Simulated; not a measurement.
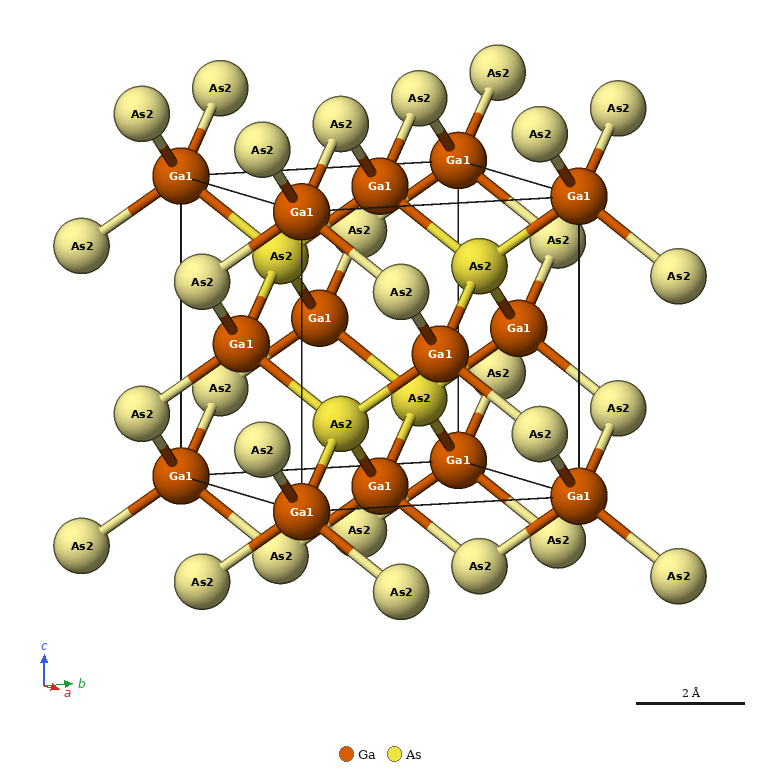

*The input geometry (ball-and-stick view of the cell 4 times as large as that of the calculation, set on its symmetry axes, seen slightly off an axis; neighbours outside the cell are drawn fainter; atoms are numbered from 1 in the order of the input).*

Near neighbours in the crystal (not all of them lie inside the picture): Ga has 4 As at 2.45 Å; As has 4 Ga at 2.45 Å.

**Field-gradient calculation, with input and output: GaAs**

GaAs (F-43m, 2 atoms in the cell), computed with DFT, PBEsol, plane waves, PAW, no spin polarisation.

Figures and captions count atoms from 1; the log counts them from 0 in places.

**Log**
```
Warning: [file] the record states the generating functional pbe (its physics header spells it `PBE`), which answers neither for hamiltonian.xc's functional nor for the pbesol family's, and the run keeps its frozen core as the file was made (hamiltonian.pseudopotentials.frozen_core says where one is remade) — results may be inconsistent (PPs are generated against a specific XC)
Warning: [file] the record states the generating functional pbe (its physics header spells it `PBE`), which answers neither for hamiltonian.xc's functional nor for the pbesol family's, and the run keeps its frozen core as the file was made (hamiltonian.pseudopotentials.frozen_core says where one is remade) — results may be inconsistent (PPs are generated against a specific XC)
Engine: dft, x86_64-unknown-linux-gnu
Pseudopotentials: kind: paw
Pseudopotential: Ga, paw, valence charge 13, recommended cutoff 420 eV (normal), Ga.paw
Pseudopotential: As, paw, valence charge 15, recommended cutoff 420 eV (normal), As.paw
Functional definition: PBEsol
  exchange = pbesol_x
  correlation = pbesol_c
Crystal: 2 atoms, lattice volume = 45.179 Å³
Basis set: ecut = 420 eV, 893 PW (Γ), exchange–correlation on 54×54×54 points (8 copies of the dense FFT grid, shifted against one another)
Bands: 18, of which v1, the nominal top of the filled ones, is band 14 counted from 1 (13 counted from 0)
Symmetry: 24 space group operations
Space group: F-43m (ITA 216), of the structure as read, at distance tolerance 3.6e-5 Å
k-points: 35 of 729 (time reversal used)
Non-local potential: Ga, projectors of the file, l = 0: 2, l = 1: 2, l = 2: 3, l = 3: 1
Non-local potential: As, projectors of the file, l = 0: 2, l = 1: 2, l = 2: 3, l = 3: 1
PAW form: soft (Blöchl's): semilocal exchange-correlation on the pseudo side does not see the compensation charge
PAW frozen core: Ga, as the file was generated: the input asks for it (`frozen_core: stored`)
PAW frozen core: As, as the file was generated: the input asks for it (`frozen_core: stored`)
PAW one-centre angular grid: Ga, 590 points (default); XC on 64 Gauss nodes
PAW one-centre angular grid: As, 590 points (default); XC on 64 Gauss nodes
Initial density: superposition of atomic densities (neutral atoms: chi_scale 0, normalization atom), corrected by the library's trained network
Initial wavefunctions: pseudopotential atomic-orbital guess
Functional: x = pbesol(κ = 0.804, μ = 0.12345679012345678), c = pbesol(β = 0.046)
SCF iter   1: F=—  HF=-8556.865449 eV  |F-HF|=—  |Δ(HF+E_count)|=         —  Δρ=3.84e-3  dr2=9.03e-3  ethr=1.77e-3  ⟨swp⟩=6.0  Hψ=2951  notcnv=0
preconditioner: auto → none  [insulator: Δε(μ)=0.434 eV  Ē_g=15.358 eV  σ=0.020 eV  W_gap=1.00  n_scr=14 (ndim 8)  ℏωp=23.4 eV  f_vac=0.086  D(μ)=0.00/eV (n_scr^D=0)  ε∞_Penn≈3.3]
SCF iter   2: F=—  HF=-8556.861006 eV  |F-HF|=—  |Δ(HF+E_count)|=   4.44e-3  Δρ=9.65e-4  dr2=4.25e-4  ethr=3.23e-5  ⟨swp⟩=2.6  Hψ=1466  notcnv=0
SCF iter   3: F=—  HF=-8556.861067 eV  |F-HF|=—  |Δ(HF+E_count)|=   6.16e-5  Δρ=4.14e-4  dr2=7.23e-5  ethr=1.52e-6  ⟨swp⟩=2.2  Hψ=1074  notcnv=0
SCF iter   4: F=—  HF=-8556.861098 eV  |F-HF|=—  |Δ(HF+E_count)|=   3.06e-5  Δρ=1.34e-4  dr2=6.10e-6  ethr=2.58e-7  ⟨swp⟩=2.0  Hψ=945  notcnv=0
SCF iter   5: F=—  HF=-8556.861095 eV  |F-HF|=—  |Δ(HF+E_count)|=   2.63e-6  Δρ=3.43e-5  dr2=3.99e-7  ethr=2.18e-8  ⟨swp⟩=2.0  Hψ=1076  notcnv=0
SCF iter   6: F=-8556.861096 eV  HF=-8556.861096 eV  |F-HF|=5.56e-9  |Δ(HF+E_count)|=   2.07e-7  Δρ=6.97e-6  dr2=1.21e-8  ethr=3.57e-10  ⟨swp⟩=5.0  Hψ=2837  notcnv=0
SCF 1 converged in 6 iterations: F = -8556.861096 eV  dr2 = 1.21e-8
  greatest PAW one-centre occupation: 0.999 electrons in one spin orbital (limit 2), on the As atom at site 1 (counted from 0), in its partial waves of l = 2
```

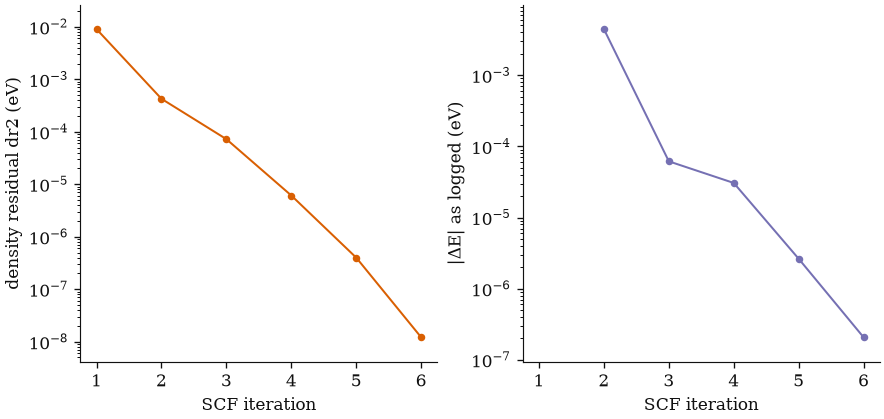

*Convergence of the self-consistent field: density residual dr2 and size of the energy change against the SCF iteration.*

The residual falls at every step.

```
SCF converged after 6 iterations
Free energy (F): -8556.861096 eV
Harris-Foulkes:  -8556.861096 eV  (|F-HF|=5.56e-9)
Internal energy: -8556.861096 eV  (E = F + TS)
E sigma→0 (E₀):  -8556.861096 eV
Entropy (-TS):   -0.000000 eV (-0.000 meV/atom)
Fermi energy:    8.286874 eV
--- Per-component energies (eV) ---
  E_band       = -315.338587
  E_kinetic    = 219.481662
  E_local      = -3913.371144  (includes V_loc(G=0)·N_el)
  E_nonlocal   = -245.258544
  E_hartree    = 1971.498059
  E_xc         = -147.334397
  E_vxc        = -137.537529  (∫ρ·V_xc dr)
  E_paw        = -3743.148807  (= ΣΔE_a)
  E_vpaw       = -181.652586  (= ΣTr[D̂ρ^β])
  E_aug_tail   = -0.000138  (compensation charges beyond the density's cutoff)
  E_ewald      = -2698.727786
  E_smearing   = -0.000000  (= −TS)
  E_closure    = 0.000000  (closes the sum)
  Σ components = -8556.861096   (vs F -8556.861096, Δ=0.00e0)
--- Forces (eV/Å), atoms counted from 1 ---
  atom   1  Ga     0.00000000     0.00000000    -0.00000000
  atom   2  As    -0.00000000     0.00000000     0.00000000
  max |Σ_I F_I| component: 1.85e-16 eV/Å
--- Stress (GPa, compression-positive) ---
        0.199594      -0.000000      -0.000000
       -0.000000       0.199594       0.000000
       -0.000000       0.000000       0.199594
  P = ⅓ Tr σ = 0.1996 GPa (1.996 kbar)
--- PAW observables at the nuclei: V_zz in 10²¹ V/m², potentials from the cell's mean, atoms counted from 1 ---
  atom   1  Ga V_zz =    -0.000000   η = 0.0000   by run symmetry: forbidden   C_q = -0.0000 MHz
            electrostatic potential = -4130.506243 V   contact ρ = none
  atom   2  As V_zz =    +0.000000   η = 0.0000   by run symmetry: forbidden   C_q = +0.0000 MHz
            electrostatic potential = -4514.283297 V   contact ρ = none
--- Band table (eV; the first three rows and the last of 35) ---
  k-point 0: bands = ["-27.0613", "-27.0613", "-27.0613", "-27.0512", "-27.0512", "-6.7042", "-6.7042", "-6.7042", "-6.6244", "-6.6244", "-4.7014", "8.0534", "8.0534", "8.0534", "8.4984", "11.7529", "11.7529", "11.7529"]
  k-point 1: bands = ["-27.0612", "-27.0612", "-27.0612", "-27.0512", "-27.0512", "-6.7156", "-6.7013", "-6.7013", "-6.6246", "-6.6246", "-4.5557", "6.3160", "7.8599", "7.8599", "9.5401", "12.0384", "12.0384", "12.0707"]
  k-point 2: bands = ["-27.0612", "-27.0609", "-27.0609", "-27.0511", "-27.0511", "-6.7421", "-6.6945", "-6.6945", "-6.6244", "-6.6244", "-4.1424", "4.3486", "7.4683", "7.4683", "9.5207", "12.5348", "12.5348", "13.4853"]
  k-point 34: bands = ["-27.0611", "-27.0605", "-27.0595", "-27.0514", "-27.0506", "-6.8053", "-6.6727", "-6.6604", "-6.6354", "-6.6204", "-2.2093", "1.4708", "4.3664", "4.9973", "12.2263", "12.4826", "13.2679", "14.9926"]
--- Löwdin populations: 2 sites ---
  site symbol       q [e]
     0     Ga     12.9611
     1     As     14.9991
  spilling = 0.001420 (of n_electrons = 28.000000)
```

**File populations.tsv**
```
# site	symbol	l	j	q
# orbitals = lowdin
# n_electrons = 28.000000
# spilling = 0.001420
0	Ga	0_4S	-	1.126869
0	Ga	1_4P	-	1.847652
0	Ga	2_3D	-	9.986580
1	As	0_4S	-	1.464538
1	As	1_4P	-	3.537780
1	As	2_3D	-	9.996830
```

This output came from the following input.

**Input**
```yaml
crystal:
  lattice:
    - [0.0, 2.82685, 2.82685]
    - [2.82685, 0.0, 2.82685]
    - [2.82685, 2.82685, 0.0]
  atoms:
    - { symbol: Ga, position: [0.0, 0.0, 0.0] }
    - { symbol: As, position: [0.25, 0.25, 0.25] }
kpoints:
  mp_grid: { grid: [9, 9, 9] }
scf:
  occupations: { method: fermi_dirac, width: 0.02 }
hamiltonian:
  xc: pbesol
  pseudopotentials: { kind: paw, frozen_core: stored }
output:
  forces: true
  stress: true
  populations: true
  efg: { quadrupole_moments_barn: { Ga: 0.107, As: 0.311 } }
```

Command:
```bash
dft run input.yaml --threads 1 --pin off --max-ram 3072MiB --backend cpu --events-out ev --progress --plain --runs-dir out
```

**Summary**

```tsv
quantity	value
outcome	converged
space group (tolerance 0.01 Å)	F-43m (216)
electrons treated	28
free energy	−8556.8611 eV
Fermi energy	8.287 eV
pressure	0.20 GPa
field gradient V_zz (10²¹ V/m²)	zero at all sites
largest force (length of the vector), held atoms and coordinates included	under 0.001 eV/Å
hardware	1 thread of AMD EPYC (Zen 5), 64 GiB of memory available, shared host
wall time	1.1 s
peak memory	0.39 GiB
```

**Remarks**

Settings chosen away from the usual ones: hamiltonian.xc = "pbesol". The program warns: the PAW datasets were made with another functional.
